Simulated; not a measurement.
# Neighbours in Be₂C, shell by shell

Be₂C, cubic, space group Fm3̄m (No. 225), with a = 4.271 Å. Cell and atoms were relaxed with LDA.

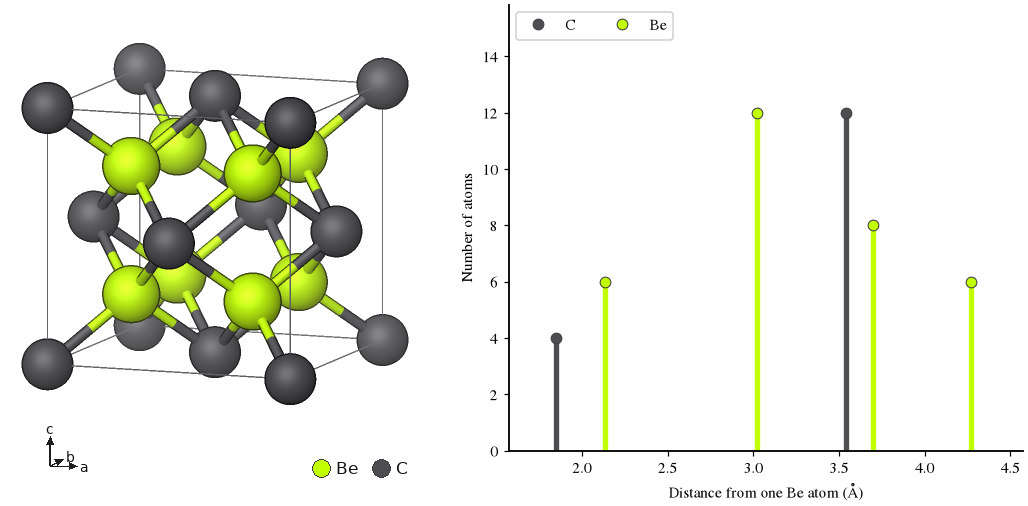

Counting outward from one Be, the atoms come in shells: 4 C at 1.85 Å, 6 Be at 2.14 Å, 12 Be at 3.02 Å and 12 C at 3.54 Å. These are the distances at which a pair distribution function of the crystal peaks. The nearest other Be atoms lie 2.14 Å away, 1.15 times as far as the first shell.

```
distance (Å)  element  atoms
       1.849        C      4
       2.136       Be      6
       3.020       Be     12
       3.541        C     12
       3.699       Be      8
       4.271       Be      6
```

Run time: 3.3 s on 4 threads of Arm Neoverse V1, shared host (cell relaxation, LDA, Be2C, 3 atoms, k-mesh 10×10×10, cutoff 1197.3 eV).
